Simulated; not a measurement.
# How KI (Fm-3m) expands on warming, part 2 of 5

Wanted: α(T), C_P(T) and B(T) of KI in the quasi-harmonic approximation.

What experiment has found for this phase:
- volume expansion coefficient 113.7 1e-6/K near room temperature (given in “Descriptors for thermal expansion in solids”, 2017, arXiv:1701.03966)

DFT LDA, scalar-relativistic, plane waves, PAW.

So far. Step 2 (Probe on a coarse mesh): The start is under -1.3 GPa at this level and looks like an insulator or semiconductor on this mesh.

### Step 4. A second relaxation

The relaxation is run once more from where the first one ended, as the script does after a large change of volume or of the gap, with mesh and occupations reviewed.

input.yaml

```yaml
crystal:
  lattice:
    - [0.0, 3.4114960201, 3.4114960201]
    - [3.4114960201, 0.0, 3.4114960201]
    - [3.4114960201, 3.4114960201, 0.0]
  atoms:
    - { symbol: K, position: [0.0, 0.0, 0.0] }
    - { symbol: I, position: [0.5, 0.5, 0.5] }
kpoints:
  mp_grid: { grid: [6, 6, 6] }
hamiltonian:
  xc: lda
scf:
  occupations: { method: gaussian, width: 0.02 }
output:
  forces: true
  stress: true
  eigenvalues: true
  write_density: true
  write_potential: true
  elf: true
  volumetric_format: npy
relax:
  adjacent_minimum: "off"
  f_tol: 0.005
  max_steps: 80
  cell: { stress_tol: 0.05 }
```

Started as:

```console
dft run input.yaml --threads 4 --pin off --max-ram 16384MiB --backend cpu --events-out ev --progress --plain --runs-dir out
```

Numbers of over 12 decimals in the logs are rounded to 6 here.

The program printed:

```text
[...]
Crystal: 2 atoms, lattice volume = 79.408 Å³
Basis set: ecut = 420 eV, 1471 PW (Γ)
Bands: 17, of which v1, the nominal top of the filled ones, is band 13 counted from 1 (12 counted from 0)
Symmetry: 48 space group operations
[...]
k-points: 16 of 216
[...]
SCF iter   1: F=—  HF=-8855.100035 eV  |F-HF|=—  |Δ(HF+E_count)|=         —  Δρ=4.66e-3  dr2=8.17e-3  ethr=1.77e-3  ⟨swp⟩=7.2  Hψ=1632  notcnv=0
[...]
SCF iter   6: F=-8855.097118 eV  HF=-8855.097118 eV  |F-HF|=1.67e-10  |Δ(HF+E_count)|=   1.81e-8  Δρ=2.01e-6  dr2=9.25e-10  ethr=1.98e-10  ⟨swp⟩=6.9  Hψ=1906  notcnv=0
SCF 1 converged in 6 iterations: F = -8855.097118 eV  dr2 = 9.25e-10
[...]
relax step   1: F+E_penalty+E_count = -8855.09711844 eV  Δ(F+E_penalty+E_count) = +0.000e0 eV  max|allowed force component| = 3.941e-29 eV/Å  Δτ_max = 0.0000 Å  P = -0.038 GPa  Ω = 79.408 Å³  (6 SCF iters, dr2 threshold 1.00e-7 eV, accepted)
[...]
SCF iter   1: F=—  HF=-8855.097122 eV  |F-HF|=—  |Δ(HF+E_count)|=         —  Δρ=2.32e-6  dr2=1.25e-9  ethr=6.99e-7  ⟨swp⟩=3.0  Hψ=2334  notcnv=0
eigensolver tolerance schedule: the retry pair's looser diagonalisation over-reported the residual by 145299.34 of it (diagonalisation noise at an unbounded share of the residual, at the tolerance the schedule requests for it); recorded, not acted on — ethr = c·dr2/N_el stays at c = 1.0e-1
[...]
SCF iter   2: F=—  HF=-8855.097118 eV  |F-HF|=—  |Δ(HF+E_count)|=   3.70e-6  Δρ=9.19e-7  dr2=6.96e-10  ethr=4.81e-12  ⟨swp⟩=3.5  Hψ=720  notcnv=0
[...]
SCF iter   4: F=-8855.097118 eV  HF=-8855.097118 eV  |F-HF|=1.82e-12  |Δ(HF+E_count)|=  4.00e-11  Δρ=1.06e-7  dr2=4.71e-12  ethr=1.00e-12  ⟨swp⟩=7.1  Hψ=1408  notcnv=0
SCF 2 converged in 4 iterations: F = -8855.097118 eV  dr2 = 4.71e-12
relax step   2: F+E_penalty+E_count = -8855.09711844 eV  Δ(F+E_penalty+E_count) = -7.822e-11 eV  max|allowed force component| = 4.372e-29 eV/Å  Δτ_max = 0.0000 Å  P = -0.038 GPa  Ω = 79.408 Å³  stress off target by 3.84e-2 GPa  SCF on the basis re-selected at this cell (its energy is not comparable with the rows above)  (4 SCF iters)
basis re-selected at this cell: Δ(F+E_penalty+E_count) = -7.822e-11 eV, ΔP = -0.000 GPa vs the last step (what re-selecting the basis moved, of the pressure what is left beyond the Pulay correction that the steps carried, after the strain that the cell walked since its last selection, with what the two solves' SCF thresholds leave and, on support functions, any second-order correction that the steps lacked; it is no  [...]
SCF converged after 4 iterations
Free energy (F): -8855.097118 eV
[...]
Internal energy: -8855.097118 eV  (E = F + TS)
E sigma→0 (E₀):  -8855.097118 eV
Fermi energy:    4.810174 eV
[...]
--- Stress (GPa, compression-positive) ---
       -0.038389       0.000000       0.000000
        0.000000      -0.038389      -0.000000
        0.000000       0.000000      -0.038389
  P = ⅓ Tr σ = -0.0384 GPa (-0.384 kbar)
--- Band table (eV; the first three rows and the last of 16) ---
  k-point 0: bands = [... 9 lower, -7.9116, 2.8787, 2.8787, 2.8787, 6.7415, 9.1180, 9.1180, 9.1180]
  k-point 1: bands = [... 9 lower, -7.7683, 2.3414, 2.7541, 2.7541, 7.4447, 9.0654, 9.4424, 9.4424]
  k-point 2: bands = [... 9 lower, -7.5280, 1.5541, 2.5282, 2.5282, 8.1001, 9.9320, 10.2473, 10.2473]
  k-point 15: bands = [... 9 lower, -7.6210, 1.8190, 2.1883, 2.1888, 8.2396, 9.3052, 10.2348, 11.3240]
--- Relaxed structure (1 steps of the walk, 1 accepted, 1 SCFs on fresh bases) ---
[...]
cell:  # Å, volume = 79.4081 Å³
    - [0.0, 3.4114960201, 3.4114960201]
    - [3.4114960201, 0.0, 3.4114960201]
    - [3.4114960201, 3.4114960201, 0.0]
  atoms:
    - { symbol: K, position: [0.0, 0.0, 0.0] }
    - { symbol: I, position: [0.5, 0.5, 0.5] }
```

Run time: 0.84 s. Hardware: 4 threads of Intel Xeon Platinum 8488C (Sapphire Rapids), shared host; peak memory 0.41 GiB.

Little changed from the start: no atom moved by 0.005 Å and no cell edge by 0.1 %.

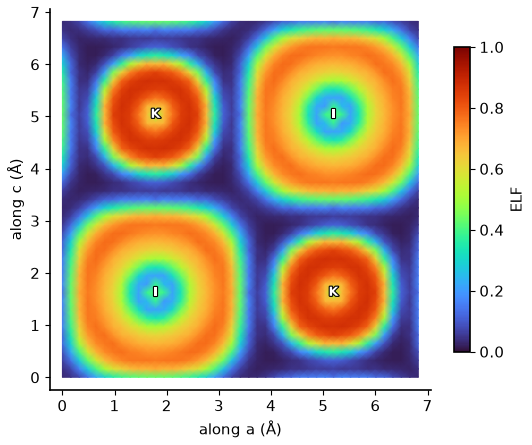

ELF in the ac plane of the conventional cell at fractional y = 0.000, with atoms of K and I within 0.2 Å of it. It is the smooth field of the valence electrons, not physical close to the nuclei. The map starts off the cell's origin, so that atoms lie inside it.

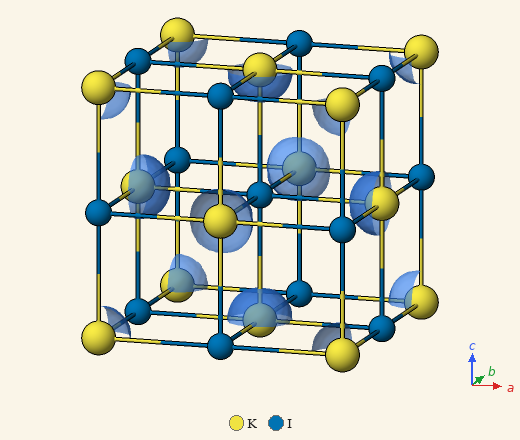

Surface of ELF = 0.8.

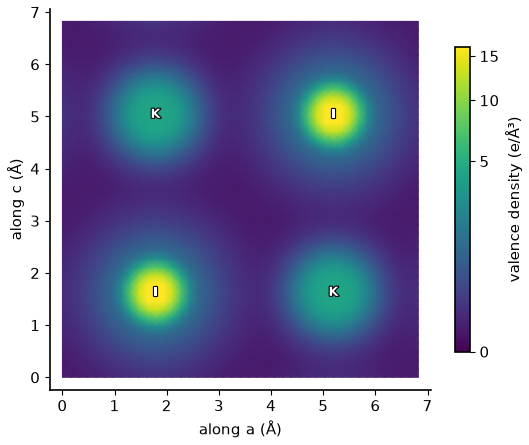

Valence density in the ac plane of the conventional cell at fractional y = 0.000, with atoms of K and I within 0.2 Å of it. It is the smooth field of the valence electrons, not physical close to the nuclei. The map starts off the cell's origin, so that atoms lie inside it. The colour scale is stretched toward low values.

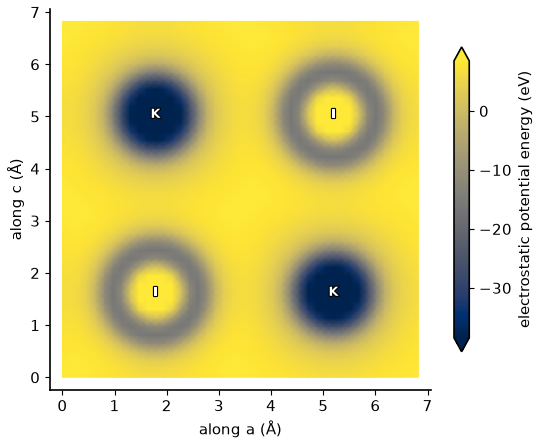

Electrostatic potential energy in the ac plane of the conventional cell at fractional y = 0.000, with atoms of K and I within 0.2 Å of it. With pseudopotentials it is smooth inside the atoms' cores, unlike the true potential. The map starts off the cell's origin, so that atoms lie inside it.

### Step 5. Tight relaxation

The relaxation is repeated with tighter thresholds on force and stress, since phonons are sensitive to what is left; a change of mesh or smearing in the input moves the cell too.

input.yaml, the sections that differ from step 4:

```yaml
kpoints:
  mp_grid: { grid: [8, 8, 8] }
scf:
  occupations: { method: fixed }
output:
  forces: true
  stress: true
  eigenvalues: true
relax:
  adjacent_minimum: "off"
  f_tol: 0.001
  max_steps: 60
  cell: { stress_tol: 0.01 }
# crystal, hamiltonian: as in step 4
```

The program printed:

```text
[...]
Crystal: 2 atoms, lattice volume = 79.408 Å³
Basis set: ecut = 420 eV, 1471 PW (Γ)
Bands: 17, of which v1, the nominal top of the filled ones, is band 13 counted from 1 (12 counted from 0)
Symmetry: 48 space group operations
[...]
k-points: 29 of 512
[...]
k-point 28: bands = [... 9 lower, -7.5696, 2.0063, 2.0063, 2.1291, 9.1790, 9.1790, 9.5838, 11.2370]
--- Relaxed structure (3 steps of the walk, 3 accepted, 1 SCFs on fresh bases) ---
[...]
cell:  # Å, volume = 79.2141 Å³
    - [0, 3.408716, 3.408716]
    - [3.408716, 0, 3.408716]
    - [3.408716, 3.408716, 0]
  atoms:
    - { symbol: K, position: [0, 0, 0] }
    - { symbol: I, position: [0.5, 0.5, 0.5] }
[key lines of the parts left out:]
SCF converged after 5 iterations
Free energy (F): -8855.097171 eV
Fermi energy:    2.900636 eV
P = ⅓ Tr σ = 0.0002 GPa (0.002 kbar)
```

It took 2 s on 4 threads; peak memory 0.43 GiB; 6.6 s of CPU time.

Little changed from the start: no atom moved by 0.005 Å and no cell edge by 0.1 %.

This step gave:

* pressure: 2.00e-4 GPa
* gap on the k-mesh: 3.869 eV
* volume per atom: 39.61 Å³

The residual pressure is 2.0e-4 GPa, small enough for phonons.

(Part 2 of 5 ends here.)

[Logs are printed without paths, hosts, clocks, repeated set-up lines and the standing remarks that a program may print on its own settings, such as how far it seeks lower states.]

[Hosts, paths, dates, database ids (printed as entryN), source tags and the programs' standing remarks are cut or masked in the printed files.]

[A step with changed settings may run another functional than the one named; its input shows which.]
